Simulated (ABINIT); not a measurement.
# The band structure of MgTe

MgTe in the cubic space group F4̄3m; a = 6.464 Å. These bands were calculated in ABINIT with the LDA functional (a plane-wave cutoff of 1061 eV). Dots are the computed points. Zero is the top of the valence band.

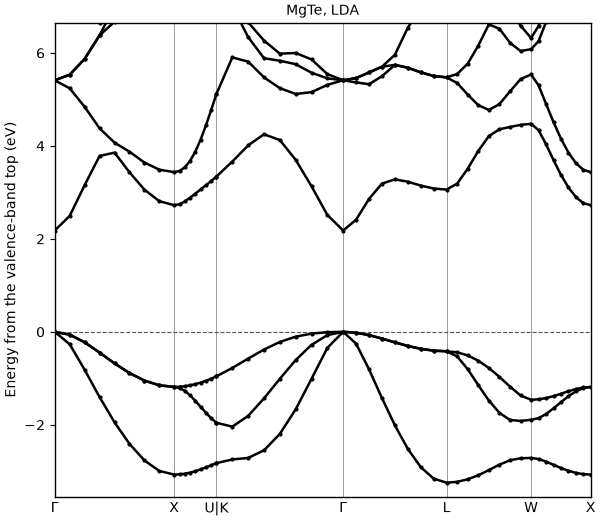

Both band edges lie at Γ on this path. The smallest gap on the path, 2.18 eV, is a vertical one to within 0.01 eV. The uppermost set of filled bands, three in number, spans 3.2 eV on these lines. Gaps from LDA tend to fall short of measured ones, often by a third or more. No spin–orbit coupling is included, which for Te changes the bands noticeably. MgTe normally takes another structure (P6₃mc).

Measured cost of this study's runs, whether or not they are used above (ABINIT, LDA, MgTe, 2 atoms, cutoff 39 Ha), all on 8 MPI ranks of Arm Neoverse V1, shared host:

| run | k-mesh | wall time |
| --- | --- | --- |
| SCF | 6×6×6 | 12 s |
| bands | – | 15 s |

Each time is that of one step. Some steps read the files of earlier runs, which need not all be listed here.
